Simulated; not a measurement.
## Single-point calculation, with input and output: Si2NH6 (charge +1)

Si2NH6, charge +1, computed with RKS PBE0-D4/def2-TZVPP.

The geometry comes from this level: PBE0-D4/def2-TZVP.

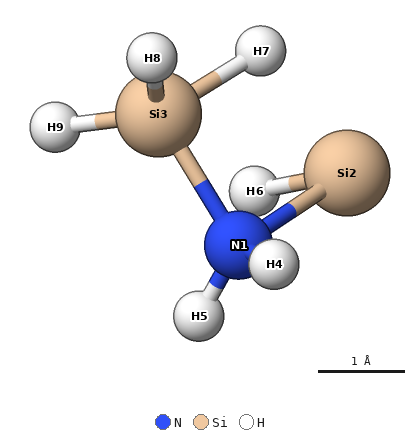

*The input geometry (ball-and-stick view, seen at a tilt; atoms are numbered from 1 in the order of the input).*

The input
```yaml
crystal:
  periodic: [false, false, false]
  atoms:
    - {symbol: N, position_ang: [-0.669862, 0.056605, -0.408714]}
    - {symbol: Si, position_ang: [1.237043, 0.619794, -0.440334]}
    - {symbol: Si, position_ang: [-0.204398, -1.032175, 0.941108]}
    - {symbol: H, position_ang: [-0.985368, -0.390359, -1.265973]}
    - {symbol: H, position_ang: [-1.317290, 0.804630, -0.172511]}
    - {symbol: H, position_ang: [0.933729, 1.362821, 0.849906]}
    - {symbol: H, position_ang: [1.330944, -0.816074, 0.648647]}
    - {symbol: H, position_ang: [-0.440362, -2.439246, 0.586295]}
    - {symbol: H, position_ang: [-0.652005, -0.511718, 2.237728]}
basis:
  gaussian: {orbitals: def2-TZVPP}
total_charge: 1
hamiltonian: {xc: pbe0, dispersion: d4}
output: {orbitals: {seedname: orbitals}}
```

Machine: 2 threads of Arm Neoverse V2, 23 GiB of memory available, shared host.

Run as:
```bash
dft run in.yaml --threads 2 --pin off --events-out ev --progress --plain --max-ram 4352MiB
```

Log
```
Functional definition: PBE0
  name "PBE0"
  cite "Adamo & Barone, J. Chem. Phys. 110, 6158 (1999) doi:10.1063/1.478522"
  cite "Perdew, Burke & Ernzerhof, Phys. Rev. Lett. 77, 3865 (1996) doi:10.1103/PhysRevLett.77.3865"
  parent pbe
  parameter a = 0.25
  parameter kappa = 0.804
  parameter beta = 0.06672455060314922
  exchange = (1 - a)*pbe_x(kappa = kappa, mu = beta*pi^2/3) + a*exact_x
  correlation = pbe_c(beta = beta)
1091 factors; their error is unknown
mean field evaluation 1: about -17316.3042 eV, gradient 7.9e1 eV
mean field evaluation 2: about -17295.6267 eV, gradient 1.1e2 eV
mean field evaluation 4: about -17328.0950 eV, gradient 4.4e0 eV
mean field evaluation 8: about -17328.1475 eV, gradient 5.2e-2 eV
mean field evaluation 16: about -17328.1802 eV, gradient 6.2e-5 eV
mean field -17328.18018707 eV, -636.7988764126 hartree, gradient 6.2e-5 eV, S^2 0.000000; 0 other end points of the search recorded, 0 dependent functions left out
reference -17328.18021804 eV, -636.7988775507 hartree; 20, 20 occupied and 179, 179 virtual orbitals, 1091 factors
Total energy: -17328.32088151 eV, -636.8040468378 hartree
```

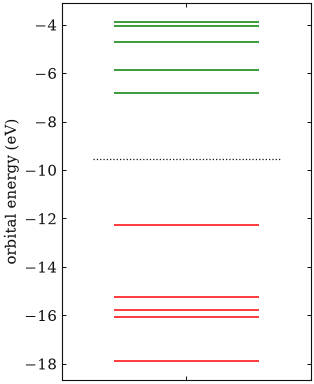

*Orbital energies near the frontier; the dotted line parts filled from empty levels, and levels within 0.02 eV of each other stand side by side.*

Highest filled −12.29 eV, lowest empty −6.82 eV, 5.47 eV apart.

Results in brief

- outcome: converged
- total energy: −17328.3209 eV
- mean-field energy: −17328.1802 eV
- dispersion energy: −0.1407 eV
- SCF solution under orbital rotations: stable
- HOMO: −12.29 eV
- LUMO: −6.82 eV
- wall time: 2.8 s (CPU time 5.3 s)
- peak memory: 0.38 GiB
